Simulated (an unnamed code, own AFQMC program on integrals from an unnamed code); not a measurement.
# ScNH2 (singlet): quantum Monte Carlo beside coupled cluster at distance Sc1–N2 = 1.905 Å, def2-SVP

How near does AFQMC come to the top of the ladder for ScNH2 (singlet)?

The runs use the unnamed code, Gaussian basis, and an in-house AFQMC program on its integrals; all values are calculated; def2-SVP, frozen cores.

The runs, in order: PBE (unrestricted); r2SCAN (unrestricted); PBE0 (unrestricted); B3LYP (unrestricted); wB97M-V (unrestricted); B2PLYP (unrestricted); CCSD(T) on RHF; CCSDT(Q) on RHF; Phaseless AFQMC, CISD trial on RHF; Phaseless AFQMC, single-determinant trial on RHF; Free-projection AFQMC, CISD trial on RHF; UHF; CCSD(T) on UHF; CCSDT(Q) on UHF; Phaseless AFQMC, CISD trial on UHF; Phaseless AFQMC, single-determinant trial on UHF; Free-projection AFQMC, CISD trial on UHF.

2 further runs of the same task are left out: 2 that didn't finish. Runs told in other sessions of the task aren't counted.

## (1) What is computed

The geometry derives from a PBE0/def2-TZVP stationary point (not a proven minimum). One bond is set to the value named and the two fragments are kept rigid.

4 atoms, charge 0, spin multiplicity 1.

Atoms are counted from 1 here; the program's logs count them from 0.

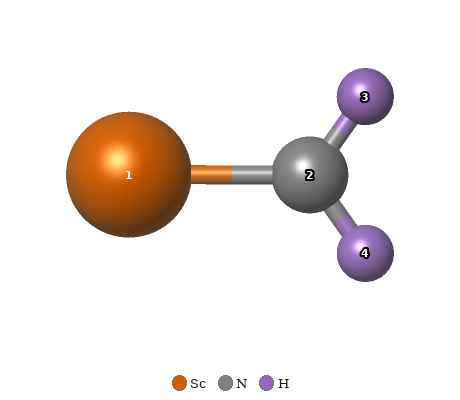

The structure; scandium orange, nitrogen grey, hydrogen purple; atoms are numbered from 1 in the order of the file.

Geometry (Å):

```tsv
atom	x (Å)	y (Å)	z (Å)
Sc1	0.00000	0.00000	0.51994
N2	0.00000	0.00000	-1.38538
H3	0.00000	0.82786	-1.96919
H4	0.00000	-0.82786	-1.96919
```

## (2) PBE (unrestricted)

The input, in.yaml:

```yaml
crystal:
  periodic: [false, false, false]
  atoms:
    - {symbol: Sc, position_ang: [0.000000, 0.000000, 0.519937]}
    - {symbol: N, position_ang: [0.000000, 0.000000, -1.385381]}
    - {symbol: H, position_ang: [0.000000, 0.827858, -1.969186]}
    - {symbol: H, position_ang: [0.000000, -0.827858, -1.969186]}
basis:
  gaussian: {orbitals: def2-SVP}
magnetization: {spin_polarized: true, initial_magnetization: 0}
hamiltonian: {xc: {name: PBE}}
output: {orbitals: {seedname: orbitals}}
```

The run is started by

```sh
$ dft run in.yaml --threads 1 --pin off --events-out ev --progress --plain --max-ram 1382MiB
```

The log of the run:

```text
Functional definition: PBE
  name "PBE"
  cite "Perdew, Burke & Ernzerhof, Phys. Rev. Lett. 77, 3865 (1996) doi:10.1103/PhysRevLett.77.3865"
  parent pbe
  parameter kappa = 0.804
  parameter beta = 0.06672455060314922
  exchange = pbe_x(kappa = kappa, mu = beta*pi^2/3)
  correlation = pbe_c(beta = beta)
670 factors; their error is unknown
mean field evaluation 1: about -22192.0342 eV, gradient 5.3e1 eV
mean field evaluation 2: about -22070.2284 eV, gradient 1.2e2 eV
mean field evaluation 4: about -22158.9242 eV, gradient 9.7e1 eV
mean field evaluation 8: about -22209.6483 eV, gradient 2.7e-1 eV
mean field evaluation 16: about -22209.6276 eV, gradient 7.2e-4 eV
mean field evaluation 32: about -22209.6283 eV, gradient 1.7e-1 eV
mean field evaluation 64: about -22209.7047 eV, gradient 1.4e-1 eV
mean field evaluation 96: about -22209.6276 eV, gradient 2.1e-3 eV
mean field evaluation 128: about -22208.0606 eV, gradient 9.1e0 eV
mean field evaluation 160: about -22209.7030 eV, gradient 1.3e-1 eV
mean field evaluation 192: about -22209.6904 eV, gradient 1.4e0 eV
mean field evaluation 224: about -22206.1218 eV, gradient 9.2e-1 eV
mean field evaluation 256: about -22209.2494 eV, gradient 5.0e0 eV
mean field evaluation 288: about -22207.2723 eV, gradient 3.6e0 eV
mean field -22209.70569590 eV, -816.1916300453 hartree, gradient 6.9e-7 eV, S^2 0.425942; 22 other end points of the search recorded, 0 dependent functions left out
reference -22209.70574604 eV, -816.1916318877 hartree; 15, 15 occupied and 40, 40 virtual orbitals, 670 factors
Total energy: -22209.70574604 eV, -816.1916318877 hartree
```

Run time: 22 s. Hardware: 1 thread of Intel Xeon 6975P-C (Granite Rapids), shared host.

From the report: ⟨S²⟩ of the determinant 0.426 (pure singlet: 0.00).

## (3) r2SCAN (unrestricted)

in.yaml: that of step 2 with these lines changed.

```diff
@@ -10,3 +10,2 @@
 magnetization: {spin_polarized: true, initial_magnetization: 0}
-hamiltonian: {xc: {name: PBE}}
-output: {orbitals: {seedname: orbitals}}
+hamiltonian: {xc: {name: r2SCAN}}
```

Same command.

The log of the run, cut to the lines that bear on the results:

```text
Functional definition: r2SCAN
  name "r2SCAN"
  cite "Furness, Kaplan, Ning, Perdew & Sun, J. Phys. Chem. Lett. 11, 8208 (2020) doi:10.1021/acs.jpclett.0c02405"
  cite "Furness, Kaplan, Ning, Perdew & Sun, J. Phys. Chem. Lett. 11, 9248 (2020) doi:10.1021/acs.jpclett.0c03077"
  parent r2scan
[...]
670 factors; their error is unknown
[...]
mean field -22215.75888295 eV, -816.4140805664 hartree, gradient 6.0e-6 eV, S^2 0.608305; 18 other end points of the search recorded, 0 dependent functions left out
reference -22215.75893169 eV, -816.4140823574 hartree; 15, 15 occupied and 40, 40 virtual orbitals, 670 factors
Total energy: -22215.75893169 eV, -816.4140823574 hartree
```

It took 43 s on 1 thread of Intel Xeon 6975P-C (Granite Rapids), shared host.

From the report: ⟨S²⟩ of the determinant 0.608 (pure singlet: 0.00). The determinant of r2SCAN (⟨S²⟩ 0.61) is far from a pure spin state, so its energy mixes those of several spin states; that is harmless only where they are near-degenerate.

## (4) PBE0 (unrestricted)

in.yaml: that of step 3 with these lines changed.

```diff
@@ -10,2 +10,3 @@
 magnetization: {spin_polarized: true, initial_magnetization: 0}
-hamiltonian: {xc: {name: r2SCAN}}
+hamiltonian: {xc: {name: PBE0}}
+output: {orbitals: {seedname: orbitals}}
```

Same command.

The log of the run, cut to the lines that bear on the results:

```text
Functional definition: PBE0
  name "PBE0"
  cite "Adamo & Barone, J. Chem. Phys. 110, 6158 (1999) doi:10.1063/1.478522"
  cite "Perdew, Burke & Ernzerhof, Phys. Rev. Lett. 77, 3865 (1996) doi:10.1103/PhysRevLett.77.3865"
  parent pbe
[...]
596 factors; integrals over basis functions are off by at most 8.5e-4 eV
[...]
mean field -22210.59069855 eV, -816.2241532926 hartree, gradient 5.1e-6 eV, S^2 0.402861; 8 other end points of the search recorded, 0 dependent functions left out
reference -22210.59073804 eV, -816.2241547440 hartree; 15, 15 occupied and 40, 40 virtual orbitals, 596 factors
Total energy: -22210.59073804 eV, -816.2241547440 hartree
```

It took 8.5 s on 1 thread of Intel Xeon 6975P-C (Granite Rapids), shared host.

From the report: ⟨S²⟩ of the determinant 0.403 (pure singlet: 0.00).

## (5) B3LYP (unrestricted)

in.yaml: that of step 4 with these lines changed.

```diff
@@ -10,3 +10,2 @@
 magnetization: {spin_polarized: true, initial_magnetization: 0}
-hamiltonian: {xc: {name: PBE0}}
-output: {orbitals: {seedname: orbitals}}
+hamiltonian: {xc: {name: B3LYP}}
```

Same command.

The log of the run, cut to the lines that bear on the results:

```text
Functional definition: B3LYP
  name "B3LYP"
  cite "Stephens, Devlin, Chabalowski & Frisch, J. Phys. Chem. 98, 11623 (1994) doi:10.1021/j100096a001"
  cite "Becke, Phys. Rev. A 38, 3098 (1988) doi:10.1103/PhysRevA.38.3098"
  cite "Lee, Yang & Parr, Phys. Rev. B 37, 785 (1988) doi:10.1103/PhysRevB.37.785"
  cite "Vosko, Wilk & Nusair, Can. J. Phys. 58, 1200 (1980) doi:10.1139/p80-159"
[...]
596 factors; integrals over basis functions are off by at most 8.5e-4 eV
[...]
mean field -22218.10506318 eV, -816.5003010994 hartree, gradient 5.8e-6 eV, S^2 0.350670; 7 other end points of the search recorded, 0 dependent functions left out
reference -22218.10528331 eV, -816.5003091888 hartree; 15, 15 occupied and 40, 40 virtual orbitals, 596 factors
Total energy: -22218.10528331 eV, -816.5003091888 hartree
```

Run time: 7.5 s. Hardware: 1 thread of Intel Xeon 6975P-C (Granite Rapids), shared host.

From the report: ⟨S²⟩ of the determinant 0.351 (pure singlet: 0.00).

## (6) wB97M-V (unrestricted)

in.yaml: that of step 5 with these lines changed.

```diff
@@ -10,2 +10,3 @@
 magnetization: {spin_polarized: true, initial_magnetization: 0}
-hamiltonian: {xc: {name: B3LYP}}
+hamiltonian: {xc: {name: wB97M-V}}
+output: {orbitals: {seedname: orbitals}}
```

Same command.

The log of the run, cut to the lines that bear on the results:

```text
Functional definition: wB97M-V
  name "wB97M-V"
  cite "Mardirossian & Head-Gordon, J. Chem. Phys. 144, 214110 (2016) doi:10.1063/1.4952647"
  cite "Becke, J. Chem. Phys. 107, 8554 (1997) doi:10.1063/1.475007"
  cite "Vydrov & Van Voorhis, J. Chem. Phys. 133, 244103 (2010) doi:10.1063/1.3521275"
  # Of w^i u^j: cxij and so on, Table III.
[...]
  gx(w, u) = 1 - cx + cx01*u + cx10*w
  gss(w, u) = css00 + css04*u^4 + css10*w + css20*w^2 + css43*w^4*u^3
  gos(w, u) = cos00 + cos10*w + (cos20 + cos21*u)*w^2 + (cos60 + cos61*u)*w^6
[...]
      + integral(e_c_pw_mod_opposite_spin*gos(b97_w_opposite, b97_u_opposite)) + vv10(b, c)
596 factors; integrals over basis functions are off by at most 8.5e-4 eV
142 factors; integrals over basis functions are off by at most 3.4e-5 eV
[...]
mean field -22215.69993783 eV, -816.4119143730 hartree, gradient 9.4e-6 eV, S^2 0.093576; 7 other end points of the search recorded, 0 dependent functions left out
reference -22215.69999819 eV, -816.4119165912 hartree; 15, 15 occupied and 40, 40 virtual orbitals, 596 factors
Total energy: -22215.69999819 eV, -816.4119165912 hartree
```

It took 30 s on 1 thread of Intel Xeon 6975P-C (Granite Rapids), shared host; peak memory 0.32 GiB.

From the report: ⟨S²⟩ of the determinant 0.094 (pure singlet: 0.00).

## (7) B2PLYP (unrestricted)

in.yaml: that of step 6 with these lines changed.

```diff
@@ -10,3 +10,3 @@
 magnetization: {spin_polarized: true, initial_magnetization: 0}
-hamiltonian: {xc: {name: wB97M-V}}
-output: {orbitals: {seedname: orbitals}}
+hamiltonian: {xc: {name: B2PLYP}}
+correlation: {electrons: outside_noble_gas}
```

Same command.

The log of the run, cut to the lines that bear on the results:

```text
Functional definition: B2PLYP
  name "B2PLYP"
  cite "Grimme, J. Chem. Phys. 124, 034108 (2006) doi:10.1063/1.2148954"
  cite "Becke, Phys. Rev. A 38, 3098 (1988) doi:10.1103/PhysRevA.38.3098"
  cite "Lee, Yang & Parr, Phys. Rev. B 37, 785 (1988) doi:10.1103/PhysRevB.37.785"
[...]
596 factors; integrals over basis functions are off by at most 8.5e-4 eV
[...]
mean field -22207.47670227 eV, -816.1097160400 hartree, gradient 2.0e-6 eV, S^2 0.330797; 11 other end points of the search recorded, 0 dependent functions left out
10 core orbitals not correlated: weight in the atoms' cores, before any rotation towards them, 0.994 or more for the frozen orbitals, at most 0.004 for the correlated occupied ones
reference -22207.47684005 eV, -816.1097211034 hartree; 5, 5 occupied and 40, 40 virtual orbitals, 596 factors
second order -7.74729273 eV of doubles, -0.00000000 eV of singles
Total energy: -22209.56860909 eV, -816.1865921977 hartree
```

Wall time 11 s (1 thread of Intel Xeon 6975P-C (Granite Rapids), shared host).

From the report: ⟨S²⟩ of the determinant 0.331 (pure singlet: 0.00).

## (8) CCSD(T) on RHF

in.yaml: that of step 7 with these lines changed.

```diff
@@ -9,4 +9,3 @@
   gaussian: {orbitals: def2-SVP}
-magnetization: {spin_polarized: true, initial_magnetization: 0}
-hamiltonian: {xc: {name: B2PLYP}}
-correlation: {electrons: outside_noble_gas}
+magnetization: {spin_polarized: false}
+correlation: {method: ccsd_t, electrons: outside_noble_gas, hamiltonian_folder: ham}
```

The command is unchanged.

The log of the run, cut to the lines that bear on the results:

```text
Functional definition: HF
  name "HF"
  cite "Fock, Z. Phys. 61, 126 (1930) doi:10.1007/BF01340294"
  parent pbe
[...]
596 factors; integrals over basis functions are off by at most 8.5e-4 eV
[...]
mean field -22183.06448292 eV, -815.2125835261 hartree, gradient 2.3e-6 eV, S^2 0.000000; 1 other end points of the search recorded, 0 dependent functions left out; unrestricted orbitals would lower it
10 core orbitals not correlated: weight in the atoms' cores, before any rotation towards them, 0.994 or more for the frozen orbitals, at most 0.004 for the correlated occupied ones
reference -22183.06448292 eV, -815.2125835261 hartree; 5, 5 occupied and 40, 40 virtual orbitals, 596 factors
second order -6.16028972 eV of doubles, -0.00000000 eV of singles
cycle   1  -6.39051232 eV  change   -2.3e-1 eV  update   1.0e-1
[...]
cycle  16  -6.74028700 eV  change    2.8e-6 eV  update   2.6e-6
perturbative correction -0.24568058 eV, -0.0090285946 hartree
Total energy: -22190.05045049 eV, -815.4693130993 hartree
```

Wall time 0.72 s (1 thread of Intel Xeon 6975P-C (Granite Rapids), shared host).

From the report: correlation -6.9860 eV; T1 0.024; largest double amplitude 0.17.

This run also writes the integrals to the folder ham.

## (9) CCSDT(Q) on RHF

in.yaml: that of step 8 with these lines changed.

```diff
@@ -10,2 +10,2 @@
 magnetization: {spin_polarized: false}
-correlation: {method: ccsd_t, electrons: outside_noble_gas, hamiltonian_folder: ham}
+correlation: {method: ccsdt_q, electrons: outside_noble_gas}
```

The command is unchanged.

The log of the run, cut to the lines that bear on the results:

```text
Functional definition: HF
  name "HF"
  cite "Fock, Z. Phys. 61, 126 (1930) doi:10.1007/BF01340294"
  parent pbe
[...]
1073 factors; integrals over basis functions are off by at most 2.0e-7 eV
[...]
mean field -22183.06453405 eV, -815.2125854050 hartree, gradient 6.1e-6 eV, S^2 0.000000; 1 other end points of the search recorded, 0 dependent functions left out; unrestricted orbitals would lower it
10 core orbitals not correlated: weight in the atoms' cores, before any rotation towards them, 0.994 or more for the frozen orbitals, at most 0.004 for the correlated occupied ones
reference -22183.06453405 eV, -815.2125854050 hartree; 5, 5 occupied and 40, 40 virtual orbitals, 1073 factors
second order -6.16034041 eV of doubles, -0.00000000 eV of singles
cycle   1  -6.39054021 eV  change   -2.3e-1 eV  update   1.1e-1
[...]
cycle  22  -7.00234804 eV  change   -6.5e-7 eV  update   9.6e-7
perturbative correction -0.02672579 eV, -0.0009821545 hartree
Total energy: -22190.09360787 eV, -815.4708991034 hartree
```

It took 7 s on 1 thread of Intel Xeon 6975P-C (Granite Rapids), shared host; peak memory 0.29 GiB.

From the report: correlation -7.0291 eV; T1 0.026; largest double amplitude 0.17.

## (10) Phaseless AFQMC, CISD trial on RHF

It reads the integrals that the CCSD(T) run on this determinant wrote.

The run is started by

```sh
$ afqmc ham --method phaseless --trial cisd --walkers 60 --populations 1 --least-time 40 --time-step 0.005 --steps-per-block 50 --equilibration-blocks 40 --max-blocks 300 --target-error 0.00038 --factor-cut 1e-05 --seed 288 --release-times 0.24,0.6,1.2,2,3,4.2 --release-step 0.04 --release-every 4 --taylor-order 6
```

The log of the run:

```text
orbitals 45  electrons 5 5  factors 382 of 596
reference energy -815.21258353 Eh
CCSD correlation -0.24770130 Eh in 16 cycles, weight of the determinant in the CISD state 0.8498
energy of the start -815.460285 Eh
 block  time / (1/Eh)  mean weight  energy / Eh
     1     0.250  0.9986  -815.457589
     2     0.500  0.9997  -815.460579
     3     0.750  0.9998  -815.464389
     4     1.000  1.0015  -815.467226
     5     1.250  1.0004  -815.468618
     6     1.500  0.9987  -815.471494
     7     1.750  0.9981  -815.466824
     8     2.000  0.9968  -815.465051
     9     2.250  0.9988  -815.465488
    10     2.500  0.9984  -815.466749
    17     4.250  0.9998  -815.467916
    25     6.250  0.9992  -815.463828
    33     8.250  1.0008  -815.467484
    41    10.250  0.9963  -815.463949
    49    12.250  0.9992  -815.492666
    57    14.250  0.9992  -815.464486
    65    16.250  1.0001  -815.472589
    73    18.250  0.9988  -815.476542
    81    20.250  0.9995  -815.466653
    89    22.250  1.0015  -815.465997
    97    24.250  1.0010  -815.479587
   105    26.250  0.9979  -815.470654
   113    28.250  0.9994  -815.458777
   121    30.250  0.9979  -815.478658
   129    32.250  1.0006  -815.468664
   137    34.250  0.9986  -815.472022
   145    36.250  0.9972  -815.461064
   153    38.250  0.9963  -815.466319
   161    40.250  0.9983  -815.466705
   169    42.250  0.9995  -815.477513
   177    44.250  0.9996  -815.468883
   185    46.250  0.9976  -815.472299
   193    48.250  1.0012  -815.469494
   201    50.250  1.0009  -815.467427
   209    52.250  1.0017  -815.481125
   217    54.250  1.0003  -815.464480
   225    56.250  0.9999  -815.482674
   233    58.250  0.9999  -815.468049
   241    60.250  0.9955  -815.463721
   249    62.250  0.9994  -815.469834
   257    64.250  1.0015  -815.472998
   265    66.250  0.9998  -815.463000
   273    68.250  1.0002  -815.493805
   281    70.250  0.9995  -815.460536
   289    72.250  0.9994  -815.471908
   297    74.250  1.0001  -815.477771
   305    76.250  0.9980  -815.463262
   313    78.250  0.9972  -815.464728
   321    80.250  0.9999  -815.475144
   329    82.250  1.0017  -815.460856
   337    84.250  1.0009  -815.475722
blocks merged  error / Eh  count
     1  0.000459  300
     2  0.000571  150
     4  0.000680  75
     8  0.000767  37
    16  0.000673  18
    32  0.000919  9
released: time / (1/Eh)  energy / Eh  error  mean overlap
  0.24  -815.470659  0.000892  0.9881
  0.60  -815.470837  0.000768  0.9824
  1.20  -815.471308  0.001235  0.9832
  2.00  -815.469240  0.001403  1.0228
  3.00  -815.472673  0.002229  1.0062
  4.20  -815.473153  0.003795  1.0792
energy -815.470030 +/- 0.000767 Eh
```

Hardware: 1 thread of Intel Xeon 6975P-C (Granite Rapids), shared host.

Energy -22190.0699 ± 0.0209 eV. Caveats: constraint bias not in the error; error above the target.

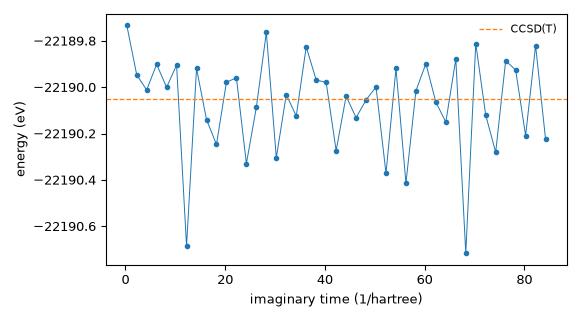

Block energies along the walk.

## (11) Phaseless AFQMC, single-determinant trial on RHF

It reads the integrals that the CCSD(T) run on this determinant wrote.

The run is started by

```sh
$ afqmc ham --method phaseless --trial hf --walkers 120 --populations 1 --least-time 40 --time-step 0.005 --steps-per-block 20 --equilibration-blocks 160 --max-blocks 600 --target-error 0.00114 --factor-cut 1e-05 --seed 7260 --taylor-order 6
```

The log of the run:

```text
orbitals 45  electrons 5 5  factors 382 of 596
reference energy -815.21258353 Eh
CCSD correlation -0.24770130 Eh in 16 cycles, weight of the determinant in the CISD state 0.8498
energy of the start -815.212584 Eh
 block  time / (1/Eh)  mean weight  energy / Eh
     1     0.100  1.0018  -815.286930
     2     0.200  1.0021  -815.321041
     3     0.300  1.0009  -815.362126
     4     0.400  1.0009  -815.376006
     5     0.500  1.0006  -815.400090
     6     0.600  1.0029  -815.397734
     7     0.700  0.9997  -815.411900
     8     0.800  1.0014  -815.402235
     9     0.900  1.0022  -815.408953
    10     1.000  0.9983  -815.407285
    20     2.000  1.0000  -815.433274
    39     3.900  1.0013  -815.455445
    58     5.800  1.0013  -815.472442
    77     7.700  1.0022  -815.484272
    96     9.600  0.9999  -815.460845
   115    11.500  1.0004  -815.445898
   134    13.400  1.0020  -815.464548
   153    15.300  0.9994  -815.474635
   172    17.200  0.9997  -815.534553
   191    19.100  1.0021  -815.461652
   210    21.000  1.0022  -815.448309
   229    22.900  1.0005  -815.536342
   248    24.800  1.0025  -815.510468
   267    26.700  0.9996  -815.480906
   286    28.600  1.0021  -815.459640
   305    30.500  1.0045  -815.513222
   324    32.400  0.9996  -815.479351
   343    34.300  1.0008  -815.476138
   362    36.200  1.0000  -815.438369
   381    38.100  0.9987  -815.460511
   400    40.000  1.0012  -815.466417
   419    41.900  0.9973  -815.550174
   438    43.800  1.0005  -815.536483
   457    45.700  1.0009  -815.448520
   476    47.600  1.0003  -815.453666
   495    49.500  0.9994  -815.457506
   514    51.400  1.0000  -815.455259
   533    53.300  0.9984  -815.452108
   552    55.200  1.0009  -815.499756
   571    57.100  1.0014  -815.490113
   590    59.000  0.9981  -815.455762
   609    60.900  1.0025  -815.473145
   628    62.800  0.9996  -815.488928
   647    64.700  1.0022  -815.446345
   666    66.600  1.0043  -815.478280
   685    68.500  1.0018  -815.476528
   704    70.400  1.0017  -815.458536
   723    72.300  0.9968  -815.452575
   742    74.200  1.0002  -815.515821
blocks merged  error / Eh  count
     1  0.001056  600
     2  0.001392  300
     4  0.001823  150
     8  0.002308  75
    16  0.002796  37
    32  0.003516  18
    64  0.003222  9
energy -815.473876 +/- 0.003516 Eh
```

Hardware: 1 thread of Intel Xeon 6975P-C (Granite Rapids), shared host.

Energy -22190.1746 ± 0.0957 eV. The run doesn't count as converged. Caveats: constraint bias not in the error; error not settled; error above the target.

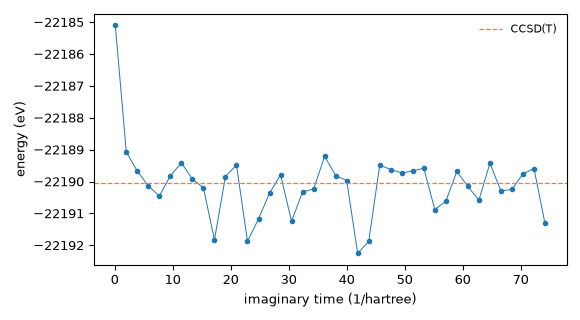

Block energies along the walk.

## (12) Free-projection AFQMC, CISD trial on RHF

It reads the integrals that the CCSD(T) run on this determinant wrote.

The run is started by

```sh
$ afqmc ham --method free --trial cisd --walkers 60 --time-step 0.03 --max-blocks 80 --target-error 0.00038 --factor-cut 1e-05 --seed 4336 --times 0,0.21,0.42,0.81,1.2,1.8,2.4,3 --taylor-order 8
```

The log of the run:

```text
orbitals 45  electrons 5 5  factors 382 of 596
reference energy -815.21258353 Eh
CCSD correlation -0.24770130 Eh in 16 cycles, weight of the determinant in the CISD state 0.8498
repeat  energy at the last time / Eh  error
    10  -815.468130  0.002015
    20  -815.467197  0.001321
    30  -815.468476  0.001281
    40  -815.467801  0.001181
    50  -815.468167  0.001086
    60  -815.468480  0.001004
    70  -815.468881  0.000938
    80  -815.469132  0.000877
time / (1/Eh)  energy / Eh  error  mean overlap
  0.00  -815.461069  0.000719  1.1766
  0.21  -815.465406  0.000575  1.1695
  0.42  -815.466976  0.000537  1.1775
  0.81  -815.469017  0.000528  1.1609
  1.20  -815.469481  0.000512  1.1607
  1.80  -815.469482  0.000617  1.1782
  2.40  -815.469038  0.000707  1.1857
  3.00  -815.469132  0.000877  1.2068
energy -815.469132 +/- 0.000877 Eh
```

Hardware: 1 thread of Intel Xeon 6975P-C (Granite Rapids), shared host.

Energy -22190.0455 ± 0.0239 eV. Caveats: remainder of the start not in the error; error above the target.

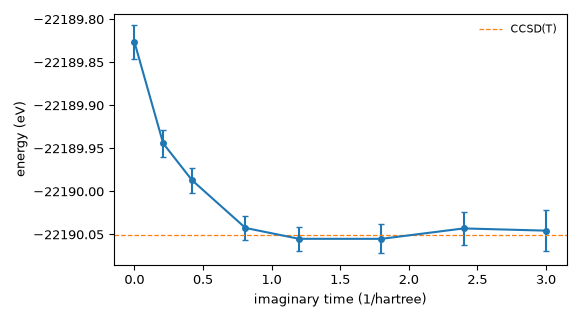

Energy against projection time, with error bars.

(Continued in part 2 of 2.)
